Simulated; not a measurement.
# AlB2Ru2: what a guessed cell relaxes into

The task: take a trial cell of AlB2Ru2 to zero force and stress.

Program: an electronic-structure code. Level of theory: DFT PBE, scalar-relativistic, plane waves, PAW. These are calculated values, not measurements.

2 further runs of the same task are left out: 1 that didn't finish, 1 set aside as unsound or not needed.

## (1) The structure to begin with

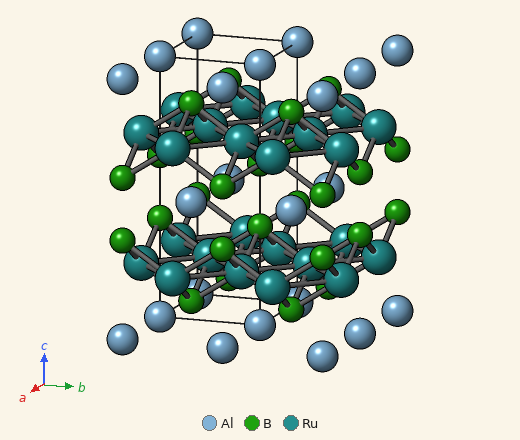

The starting structure, seen slightly off an axis (aluminium light blue, boron green, ruthenium teal). 2×2×1 cells are drawn. Atoms on the faces are drawn again on the opposite ones. The cell drawn here is the conventional one.

As a file:

```xyz
5
Lattice="-1.7868 1.7868 4.4739 1.7868 -1.7868 4.4739 1.7868 1.7868 -4.4739" Properties=species:S:1:pos:R:3 pbc="T T T"
Al    0.0000    0.0000    0.0000
B     0.0000    0.0000    5.5517
B     0.0000    0.0000    3.3962
Ru    0.0000    1.7868    2.2370
Ru    1.7868    0.0000    2.2370
```

The cell is invented: species swapped into a database cell of SmGa2Pd2 (I4/mmm, No. 139), with Al on the Sm sites, B on the Ga sites and Ru on the Pd sites. Lengths come from tabulated atomic sizes and are only a guess.

## (2) A first look at the guess

File input.yaml:

```yaml
crystal:
  lattice:
    - [-1.78683476, 1.78683476, 4.47394553]
    - [1.78683476, -1.78683476, 4.47394553]
    - [1.78683476, 1.78683476, -4.47394553]
  atoms:
    - { symbol: Al, position: [0.0, 0.0, 0.0] }
    - { symbol: B, position: [0.62044466, 0.62044466, 0.0] }
    - { symbol: B, position: [0.37955534, 0.37955534, 0.0] }
    - { symbol: Ru, position: [0.75, 0.25, 0.5] }
    - { symbol: Ru, position: [0.25, 0.75, 0.5] }
basis:
  ecutwfc: 420
kpoints:
  mp_grid: { grid: [6, 6, 6] }
hamiltonian:
  xc: pbe
scf:
  occupations: { method: gaussian, width: 0.1 }
  lower_state_search: "off"
output:
  forces: true
  stress: true
  eigenvalues: true
```

Launch:

```sh
dft run input.yaml --threads 1 --pin off --max-ram 2560MiB --backend cpu --events-out ev --progress --plain --runs-dir out
```

The program printed, cut to the lines that bear on the results:

```text
[...]
SCF converged after 7 iterations
Free energy (F): -12606.415485 eV
[...]
E sigma→0 (E₀):  -12606.408859 eV
Entropy (-TS):   -0.013253 eV (-2.651 meV/atom)
Fermi energy:    16.037985 eV
[...]
--- Forces (eV/Å), atoms counted from 1 ---
  atom   1  Al    -0.00000000     0.00000000     0.00000000
  atom   2  B     -0.00000000     0.00000000    -1.97246713
  atom   3  B      0.00000000     0.00000000     1.97246713
  atom   4  Ru     0.00000000     0.00000000    -0.00000000
  atom   5  Ru    -0.00000000     0.00000000     0.00000000
[...]
--- Stress (GPa, compression-positive) ---
       25.495076       0.000000      -0.000000
        0.000000      25.495076       0.000000
       -0.000000       0.000000     -14.693375
  P = ⅓ Tr σ = 12.0989 GPa (120.989 kbar)
--- Band table (eV; the first three rows and the last of 30) ---
  k-point 0: bands = ["-56.7502", "-56.4996", "-27.2225", "-27.2225", "-26.7119", "-26.4641", "-26.3335", "-26.3335", "4.6129", "7.4999", "9.1422", "10.3929", "10.3929", "10.6210", "12.2251", "14.6788", "14.6788", "15.5297", "15.7762", "17.3053", "17.5039", "17.9817", "17.9817", [...]
[...]
```

It took 5.4 s on 1 thread of Intel Xeon at 2.50GHz (Skylake/Cascade Lake), shared host; peak memory 0.36 GiB.

From the probe: pressure 12.1 GPa, largest force 1.97 eV/Å, gap on this mesh none (metal). A cheap, loose relaxation comes first.

(Continued in part 2 of 3.)
